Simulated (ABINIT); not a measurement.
# The band structure of KF

Carobbiite (KF) in the cubic space group Fm3̄m, a = 5.344 Å. These bands were taken from an LDA calculation by ABINIT (a plane-wave cutoff of 980 eV). Dots are the computed points. Zero is the top of the valence band.

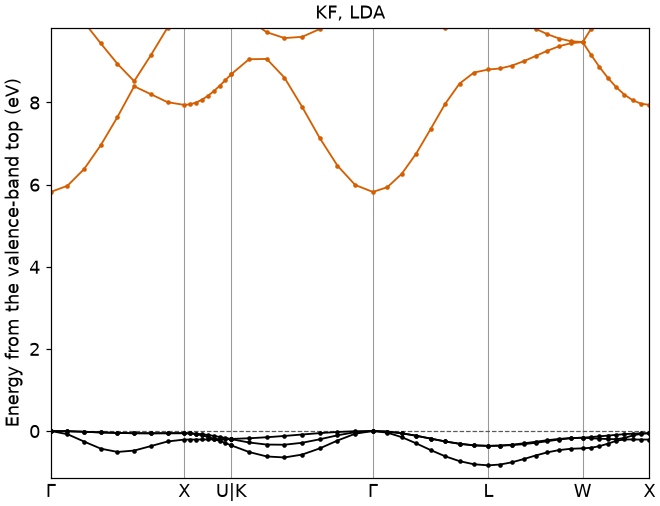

Both band edges lie at Γ on this path. The smallest gap on the path, 5.82 eV, is a vertical one to within 0.01 eV. The uppermost set of filled bands, three in number, spans 0.8 eV on these lines. LDA as a rule gives too small a gap, so the measured one is probably larger.

| point | highest filled (eV) | lowest empty (eV) | difference (eV) |
| --- | --- | --- | --- |
| Γ | 0.00 | 5.82 | 5.82 |
| X | −0.05 | 7.94 | 8.00 |
| U | −0.19 | 8.69 | 8.88 |
| K | −0.19 | 8.69 | 8.88 |
| L | −0.36 | 8.80 | 9.17 |
| W | −0.16 | 9.47 | 9.63 |

Wall times in the study that this comes from, which may hold more runs than are used here (ABINIT, LDA, KF, 2 atoms, cutoff 36 Ha), all on 1 thread of Arm Neoverse V1, shared host:

| run | k-mesh | wall time |
| --- | --- | --- |
| SCF | 6×6×6 | 16 s |
| bands | – | 30 s |

Each time is that of one step. Some steps read the files of earlier runs, which need not all be listed here.
